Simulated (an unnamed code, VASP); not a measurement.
# Cross-check of CdSe (Cadmoselite) between VASP and the unnamed code, part 2 of 3

Wanted: the spread between two codes on one cell, functional and k mesh.

VASP 6.6.1 and the unnamed code.

So far: Set-up; the unnamed code: band structure, r2SCAN0.

**3. VASP: band structure, r2SCAN0**

Level of this step: r2SCAN0; plane waves and PAW (Cd, Se) (VASP).

The same cell, functional, mesh and smearing now go to VASP, with its own data sets and cutoff.

Lines of VASP's logs that name or quote its potential files are left out.

Contents of INCAR:

```
SYSTEM = CdSe
PREC = Accurate
ENCUT = 400
EDIFF = 1E-06
NELM = 100
ISMEAR = 0
SIGMA = 0.02
LREAL = .FALSE.
ALGO = Normal
LHFCALC = .TRUE.
AEXX = 0.25
METAGGA = R2SCAN
LASPH = .TRUE.
NBANDS = 24
PRECFOCK = Fast
HFRCUT = -1
LORBIT = 11
LWAVE = .FALSE.
LCHARG = .FALSE.
KPAR = 4
```

Contents of POSCAR:

```
CdSe
1.0
    4.2990000000      0.0000000000      0.0000000000
   -2.1495000000      3.7230432109      0.0000000000
    0.0000000000      0.0000000000      7.0100000000
Cd Se
2 2
Direct
    0.3333333333      0.6666666667      0.0000000000
    0.6666666667      0.3333333333      0.5000000000
    0.3333333333      0.6666666667      0.3767900000
    0.6666666667      0.3333333333      0.8767900000
```

Contents of KPOINTS:

```
Automatic mesh
0
Gamma
4 4 2
0 0 0
```

Contents of KPOINTS_OPT:

```
Line mode
6
Line-mode
Reciprocal
  0.00000000   0.00000000   0.00000000 GAMMA
  0.50000000   0.00000000   0.00000000 M

  0.50000000   0.00000000   0.00000000 M
  0.33333333   0.33333333   0.00000000 K

  0.33333333   0.33333333   0.00000000 K
  0.00000000   0.00000000   0.00000000 GAMMA

  0.00000000   0.00000000   0.00000000 GAMMA
  0.00000000   0.00000000   0.50000000 A

  0.00000000   0.00000000   0.50000000 A
  0.50000000   0.00000000   0.50000000 L

  0.50000000   0.00000000   0.50000000 L
  0.33333333   0.33333333   0.50000000 H

  0.33333333   0.33333333   0.50000000 H
  0.00000000   0.00000000   0.50000000 A

  0.50000000   0.00000000   0.50000000 L
  0.50000000   0.00000000   0.00000000 M

  0.33333333   0.33333333   0.00000000 K
  0.33333333   0.33333333   0.50000000 H
```

The projector-augmented-wave data sets are Cd and Se (PBE family, release 64).

Command:

```
$ mpirun -np 8 vasp_std
```

Numbers of over 12 decimals in the logs are rounded to 6 here.

The program printed:

```text
[banner, memory and clock lines left out]
running    8 mpi-ranks, on    1 nodes
 distrk:  each k-point on    2 cores,    4 groups
 distr:  one band on    1 cores,    2 groups

 POSCAR found type information on POSCAR CdSe
 POSCAR found :  2 types and       4 ions
|                                                                             |
|           W    W    AA    RRRRR   N    N  II  N    N   GGGG   !!!           |
|           W    W   A  A   R    R  NN   N  II  NN   N  G    G  !!!           |
|           W    W  A    A  R    R  N N  N  II  N N  N  G       !!!           |
|           W WW W  AAAAAA  RRRRR   N  N N  II  N  N N  G  GGG   !            |
|           WW  WW  A    A  R   R   N   NN  II  N   NN  G    G                |
|           W    W  A    A  R    R  N    N  II  N    N   GGGG   !!!           |
|                                                                             |
|     For optimal performance we recommend to set                             |
|       NCORE = 2 up to number-of-cores-per-socket                            |
|     NCORE specifies how many cores store one orbital (NPAR=cpu/NCORE).      |
|     This setting can greatly improve the performance of VASP for DFT.       |
|     The default, NCORE=1 might be grossly inefficient on modern             |
|     multi-core architectures or massively parallel machines. Do your        |
|     Unfortunately you need to use the default for GW and RPA                |
|     calculations (for HF NCORE is supported but not extensively tested      |
|     yet).                                                                   |
|                                                                             |

|                                                                             |
|               ----> ADVICE to this user running VASP <----                  |
|                                                                             |
|     You enforced a specific xc type in the INCAR file but a different       |
|     [... a line on the potential file left out ...]
|     I HOPE YOU KNOW WHAT YOU ARE DOING!                                     |
|                                                                             |

 LDA part: xc-table for (None), standard interpolation
 found WAVECAR, reading the header
 POSCAR, INCAR and KPOINTS ok, starting setup
 FFT: planning ... GRIDC
 FFT: planning ... GRID_SOFT
 FFT: planning ... GRID
 HFRCUT set to (new)   9.499082
 reading WAVECAR
 the WAVECAR file was read successfully
 initial charge from wavefunction
 entering main loop
       N       E                     dE             d eps       ncg     rms          rms(c)
DAV:   1    -0.607889568981E+02   -0.60789E+02   -0.17018E+00   384   0.107E+01    0.389E+00
DAV:   2    -0.608168453767E+02   -0.27888E-01   -0.13472E-01   432   0.357E+00    0.231E+00
DAV:   3    -0.608142449785E+02    0.26004E-02   -0.13332E-02   432   0.116E+00    0.138E+00
DAV:   4    -0.608135323053E+02    0.71267E-03   -0.25853E-03   456   0.428E-01    0.813E-01
DAV:   5    -0.608134713789E+02    0.60926E-04   -0.74065E-04   440   0.186E-01    0.480E-01
DAV:   6    -0.608134896095E+02   -0.18231E-04   -0.14234E-04   448   0.835E-02    0.282E-01
DAV:   7    -0.608134928763E+02   -0.32669E-05   -0.21682E-05   440   0.392E-02    0.164E-01
DAV:   8    -0.608134919988E+02    0.87759E-06   -0.71070E-06   432   0.234E-02
   1 F= -.60813492E+02 E0= -.60813492E+02  d E =-.689150E-17
 Start KPOINTS_OPT (optional k-point list driver)
k-point batch [1-8\54]
       N       E                     dE             ncg
DAV:   1     0.212812544901E+03   -0.43638E+04      384
DAV:   2    -0.198804195797E+04   -0.22009E+04      416
DAV:   3    -0.213437187049E+04   -0.14633E+03      448
DAV:   4    -0.213756345665E+04   -0.31916E+01      448
DAV:   5    -0.213758879761E+04   -0.25341E-01      456
DAV:   6    -0.213758902937E+04   -0.23176E-03      448
DAV:   7    -0.213758903247E+04   -0.31007E-05      384
DAV:   8    -0.213758903254E+04   -0.78212E-07      312
[...]
k-point batch [49-54\54]
       N       E                     dE             ncg
DAV:   1     0.187948727841E+04   -0.59425E+04      288
DAV:   2     0.274905576916E+03   -0.16046E+04      312
DAV:   3     0.181522554269E+03   -0.93383E+02      352
DAV:   4     0.180040753948E+03   -0.14818E+01      352
DAV:   5     0.180030529088E+03   -0.10225E-01      336
DAV:   6     0.180030450971E+03   -0.78117E-04      328
DAV:   7     0.180030450152E+03   -0.81917E-06      248
```

Parts of OUTCAR (step 3):

```text
ion  position               nearest neighbor table
   1  0.333  0.667  0.000-   4 2.63   4 2.63   4 2.63   3 2.64
   2  0.667  0.333  0.500-   3 2.63   3 2.63   3 2.63   4 2.64
   3  0.333  0.667  0.377-   2 2.63   2 2.63   2 2.63   1 2.64
   4  0.667  0.333  0.877-   1 2.63   1 2.63   1 2.63   2 2.64

  LATTYP: Found a hexagonal cell.
 ALAT       =     4.2990000000
 C/A-ratio  =     1.6306117702

 Subroutine GETGRP returns: Found 12 space group operations
 (whereof  6 operations were pure point group operations)

The static configuration has the point symmetry C_3v.
 The point group associated with its full space group is C_6v.

 Found      8 irreducible k-points:

   k-points           NKPTS =      8   k-points in BZ     NKDIM =     32   number of bands    NBANDS=     24

   dimension x,y,z NGX =    28 NGY =   28 NGZ =   48
   dimension x,y,z NGXF=    56 NGYF=   56 NGZF=   96

   ENCUT  =  400.0 eV  29.40 Ry    5.42 a.u.   7.01  7.01 11.43*2*pi/ulx,y,z

   NELECT =      36.0000    total number of electrons

 k-points in reciprocal lattice and weights: Automatic mesh
   0.00000000  0.00000000  0.00000000       0.031
   0.25000000  0.00000000  0.00000000       0.188
   0.50000000  0.00000000  0.00000000       0.094
   0.25000000  0.25000000  0.00000000       0.188
   0.00000000  0.00000000  0.50000000       0.031
   0.25000000  0.00000000  0.50000000       0.188
   0.50000000  0.00000000  0.50000000       0.094
   0.25000000  0.25000000  0.50000000       0.188

  exchange ACFDT corr.  =         0.00000000  see jH, gK, PRB 81, 115126

 average (electrostatic) potential at core
       1 -37.0323       2 -37.0323       3 -55.4429       4 -55.4429

 E-fermi :  -0.0638

 k-point     1 :       0.0000    0.0000    0.0000
  band No.  band energies     occupation
    ...
     14      -1.0174      2.00000
     15      -1.0174      2.00000
     16      -0.2407      2.00000
     17      -0.1774      2.00000
     18      -0.1774      2.00000
     19       2.4057      0.00000
     20       3.9827      0.00000
     21       7.7727      0.00000
     22       7.7727      0.00000
     23       8.1225      0.00000
    ...

 k-point     2 :       0.2500    0.0000    0.0000
  band No.  band energies     occupation
    ...
     14      -2.8980      2.00000
     15      -2.4012      2.00000
     16      -1.6794      2.00000
     17      -0.7405      2.00000
     18      -0.6055      2.00000
     19       4.3727      0.00000
     20       5.2765      0.00000
     21       6.9507      0.00000
     22       7.7621      0.00000
     23       8.4114      0.00000
    ...

 k-point     3 :       0.5000    0.0000    0.0000
  band No.  band energies     occupation
    ...
     14      -4.1027      2.00000
     15      -3.0800      2.00000
     16      -2.2292      2.00000
     17      -1.6320      2.00000
     18      -1.0272      2.00000
     19       5.0003      0.00000
     20       5.0663      0.00000
     21       6.3595      0.00000
     22       8.1926      0.00000
     23       8.3473      0.00000
    ...

  energy-cutoff  :      400.00
  volume of cell :      112.20
      direct lattice vectors                 reciprocal lattice vectors
     4.299000000  0.000000000  0.000000000     0.232612235  0.134298737  0.000000000
    -2.149500000  3.723043211  0.000000000     0.000000000  0.268597473  0.000000000
     0.000000000  0.000000000  7.010000000     0.000000000  0.000000000  0.142653352

 POSITION                                       TOTAL-FORCE (eV/Angst)
 -----------------------------------------------------------------------------------
     -0.00000      2.48203      0.00000         0.000000      0.000000      0.042942
      2.14950      1.24101      3.50500         0.000000     -0.000000      0.042942
     -0.00000      2.48203      2.64130        -0.000000     -0.000000     -0.042942
      2.14950      1.24101      6.14630        -0.000000     -0.000000     -0.042942
 -----------------------------------------------------------------------------------
    total drift:                                0.000091      0.000030     -0.004431

  FREE ENERGIE OF THE ION-ELECTRON SYSTEM (eV)
  ---------------------------------------------------
  free  energy   TOTEN  =       -60.8134919988 eV

  energy  without entropy=      -60.8134919988  energy(sigma->0) =      -60.81349200

 total charge
# of ion       s       p       d       tot
------------------------------------------
    1        0.401   0.308   9.604  10.312
    2        0.401   0.308   9.604  10.312
    3        1.443   2.500   0.020   3.964
    4        1.443   2.500   0.020   3.964
--------------------------------------------------
tot          3.688   5.616  19.248  28.553

[... 3 further parts left out ...]
```

**4. Differences**

Known differences besides the PAW data sets themselves: exact exchange at q = 0 is treated differently, which shows on coarse meshes; VASP keeps PBE cores, the unnamed code makes them for the functional; the data sets hold 72 valence electrons in the unnamed code (default PAW (the set named soft_2) files) and 36 in VASP; the cutoff is 500 eV in the unnamed code and 400 eV in VASP; VASP takes a coarser grid for exact exchange (PRECFOCK = Fast). Total energies have different zeros and are not compared.

Both answers:

| quantity | unnamed code | VASP | difference |
| --- | --- | --- | --- |
| gap over the path points (eV) | 2.577 | 2.583 | -0.006 |

Forces (eV/Å; atoms numbered as in POSCAR):

| atom | unnamed code x, y, z | VASP x, y, z |
| --- | --- | --- |
| Cd1 | 0.000, 0.000, 0.042 | 0.000, 0.000, 0.043 |
| Cd2 | 0.000, 0.000, 0.042 | 0.000, 0.000, 0.043 |
| Se3 | 0.000, 0.000, -0.042 | 0.000, 0.000, -0.043 |
| Se4 | 0.000, 0.000, -0.042 | 0.000, 0.000, -0.043 |

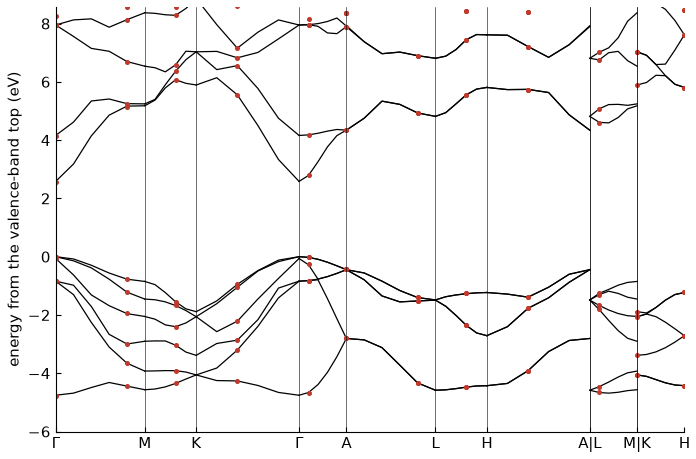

Bands from VASP (lines) and levels from the unnamed code (dots). Dots without a line are higher empty bands that the VASP plot leaves out.

Levels at points of the path, from each program's valence-band top (eV; 4 filled, then empty):

| k (reciprocal lattice) | unnamed code | VASP |
| --- | --- | --- |
| 0.000 0.000 0.000 | -0.84 -0.04 0.00 0.00 2.58 4.16 7.95 | -0.84 -0.06 0.00 0.00 2.58 4.16 7.95 |
| 0.400 0.000 0.000 | -3.00 -1.95 -1.20 -0.76 5.15 5.24 6.68 | -3.00 -1.95 -1.22 -0.77 5.17 5.25 6.70 |
| 0.400 0.200 0.000 | -3.04 -2.40 -1.67 -1.54 6.06 6.36 6.58 | -3.04 -2.40 -1.68 -1.55 6.07 6.37 6.58 |
| 0.200 0.200 0.000 | -2.86 -2.21 -1.05 -0.93 5.54 6.55 6.82 | -2.86 -2.21 -1.05 -0.95 5.55 6.56 6.83 |
| 0.000 0.000 0.100 | -0.82 -0.27 -0.02 -0.02 2.79 4.17 7.96 | -0.82 -0.28 -0.02 -0.02 2.79 4.18 7.96 |
| 0.000 0.000 0.500 | -0.44 -0.44 -0.44 -0.44 4.33 4.33 7.87 | -0.45 -0.45 -0.45 -0.45 4.34 4.34 7.89 |
| 0.400 0.000 0.500 | -1.51 -1.51 -1.40 -1.40 4.92 4.92 6.89 | -1.52 -1.52 -1.40 -1.40 4.93 4.93 6.90 |
| 0.400 0.200 0.500 | -2.36 -2.36 -1.26 -1.26 5.54 5.54 7.44 | -2.36 -2.36 -1.27 -1.27 5.56 5.56 7.45 |
| 0.200 0.200 0.500 | -1.77 -1.77 -1.38 -1.38 5.73 5.73 7.21 | -1.77 -1.77 -1.39 -1.39 5.74 5.74 7.21 |
| 0.500 0.000 0.400 | -1.80 -1.67 -1.30 -1.25 4.60 5.07 6.74 | -1.82 -1.67 -1.30 -1.26 4.61 5.08 6.75 |

The forces differ by 0.8 meV/Å r.m.s., which is 3.3 % of the r.m.s. force of 0.02 eV/Å (both taken over all components). Among the levels compared (up to four filled and three empty ones at each point), filled levels agree within 24 meV and empty ones within 27 meV.

**5. VASP: band structure, r2SCANh**

The same path points are solved in both programs, so levels can be compared one by one.

Edit INCAR of step 3 so:

```diff
@@ -10,3 +10,3 @@
 LHFCALC = .TRUE.
-AEXX = 0.25
+AEXX = 0.1
 METAGGA = R2SCAN
```

POSCAR is that of step 3.

KPOINTS is that of step 3.

KPOINTS_OPT is that of step 3.

Command:

```
$ mpirun -np 8 vasp_std
```

The program printed:

```text
[banner, memory and clock lines left out]
running    8 mpi-ranks, on    1 nodes
[...]
[... a notice as in an earlier step ...]

 [... a notice as in an earlier step ...]

 LDA part: xc-table for (None), standard interpolation
 found WAVECAR, reading the header
 POSCAR, INCAR and KPOINTS ok, starting setup
[...]
HFRCUT set to (new)   9.499082
 reading WAVECAR
 the WAVECAR file was read successfully
 initial charge from wavefunction
 entering main loop
       N       E                     dE             d eps       ncg     rms          rms(c)
DAV:   1    -0.673640769657E+02   -0.67364E+02   -0.96415E-01   384   0.777E+00    0.288E+00
DAV:   2    -0.673627211680E+02    0.13558E-02   -0.60143E-02   448   0.258E+00    0.141E+00
DAV:   3    -0.673620470514E+02    0.67412E-03   -0.61210E-03   480   0.720E-01    0.805E-01
DAV:   4    -0.673622161270E+02   -0.16908E-03   -0.11197E-03   456   0.252E-01    0.479E-01
[...]
DAV:   8    -0.673624597934E+02   -0.10287E-04   -0.60816E-06   456   0.209E-02    0.570E-02
DAV:   9    -0.673624633855E+02   -0.35920E-05   -0.25255E-06   360   0.134E-02    0.336E-02
DAV:  10    -0.673624643727E+02   -0.98723E-06   -0.12457E-06   304   0.951E-03
   1 F= -.67362464E+02 E0= -.67362464E+02  d E =-.169467E-14
 Start KPOINTS_OPT (optional k-point list driver)
k-point batch [1-8\54]
       N       E                     dE             ncg
DAV:   1     0.179146049765E+03   -0.43975E+04      384
DAV:   2    -0.173655593618E+04   -0.19157E+04      440
DAV:   3    -0.184500747921E+04   -0.10845E+03      424
DAV:   4    -0.184669099528E+04   -0.16835E+01      488
DAV:   5    -0.184670137052E+04   -0.10375E-01      504
DAV:   6    -0.184670147675E+04   -0.10623E-03      496
DAV:   7    -0.184670147879E+04   -0.20407E-05      408
DAV:   8    -0.184670147886E+04   -0.62306E-07      368
[...]
k-point batch [49-54\54]
       N       E                     dE             ncg
DAV:   1     0.186200967746E+04   -0.59600E+04      288
DAV:   2     0.471633455623E+03   -0.13904E+04      312
DAV:   3     0.400905687444E+03   -0.70728E+02      368
DAV:   4     0.400124559329E+03   -0.78113E+00      336
DAV:   5     0.400120245226E+03   -0.43141E-02      352
DAV:   6     0.400120209036E+03   -0.36191E-04      352
DAV:   7     0.400120208474E+03   -0.56153E-06      264
```

[end of part 2 of 3]

[Lines on the potential files, build, host, timing and source positions are cut from VASP's logs without a mark.]

[Logs are printed without paths, hosts, clocks, repeated set-up lines and the standing remarks that a program may print on its own settings, such as how far it seeks lower states.]

[Hosts, paths, dates, database ids (printed as entryN), source tags and the programs' standing remarks are cut or masked in the printed files.]
